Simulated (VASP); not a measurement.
# Electronic density of states of BN

Qingsongite (BN) in the cubic space group F4̄3m; a = 3.606 Å. Calculated in VASP with the SCAN functional (16 × 16 × 16 k-points). The cell was relaxed with SCAN. Zero is the top of the valence band.

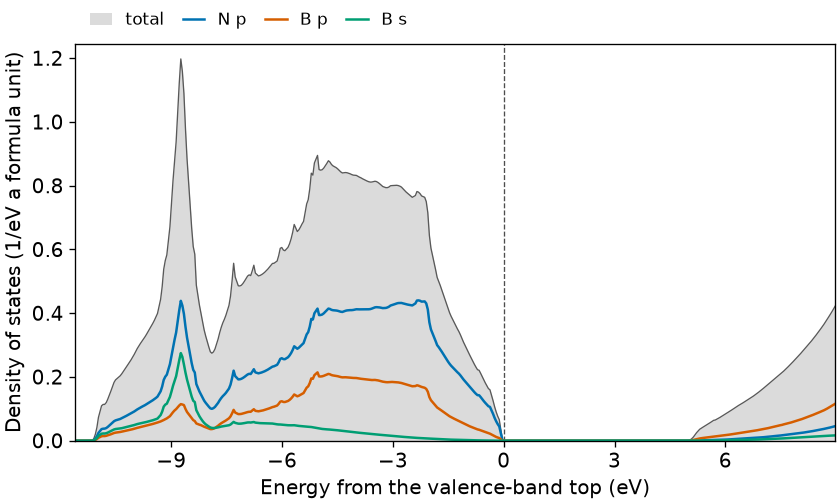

On the mesh of the run the filled and the empty states are 4.97 eV apart. The filled states reach without a break from zero down to about −11.1 eV and hold 6 electrons a formula unit; taken together they are mainly N p (about 45 %). The run's other 2 electrons a formula unit lie deeper. SCAN as a rule gives too small a gap, so the measured one is probably larger. The curves by orbital and the shares of the total count only what lies inside spheres round the atoms; the rest lies between them. BN usually takes another structure.

Cost of the run (VASP, SCF and DOS, SCAN, BN, 2 atoms, k-mesh 16×16×16, cutoff 520 eV): 24 s of wall time on 2 MPI ranks of Intel Xeon 6975P-C (Granite Rapids), shared host.
